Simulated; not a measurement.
# Relaxation around Mg on the Cd site in MgCdC₂O₆

Mg on the Cd site in MgCdC₂O₆, a crystal with space group R3̄: neutral, in a supercell of 80 atoms. The atoms were relaxed with PBEsol.

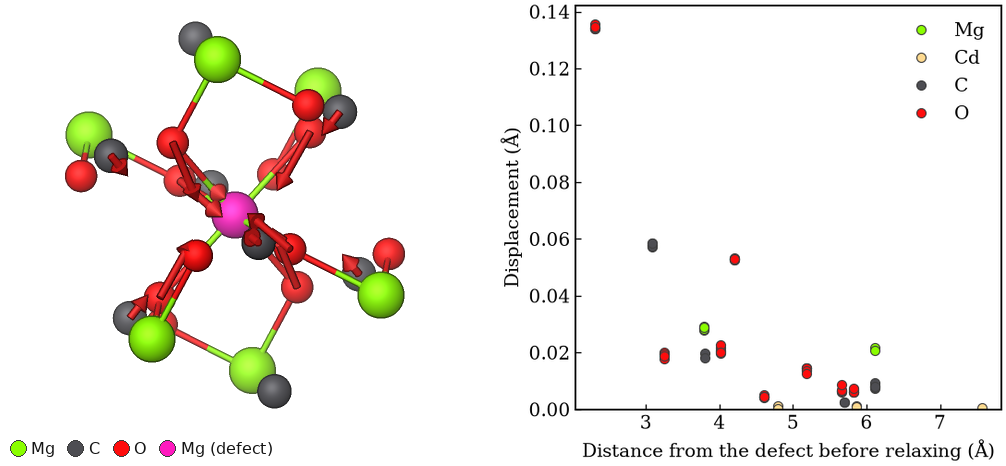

Left: the surroundings of the defect before relaxing, with arrows 11 times as long as the displacements. Right: how far each other atom moves.

The nearest neighbours of the Mg atom are six O. Their distance from it shrinks from 2.31 to 2.18 Å on average. The largest displacement of another atom is 0.14 Å; beyond 4.8 Å, half the shortest distance between a defect and its periodic image, no atom moves by more than 0.03 Å.

Run time: 54 s on 4 threads of Intel Xeon 6975P-C (Granite Rapids), shared host (relaxation of atoms, PBEsol, Mg9Cd7C16O48, 80 atoms, k-mesh 1×1×1, cutoff 420 eV).
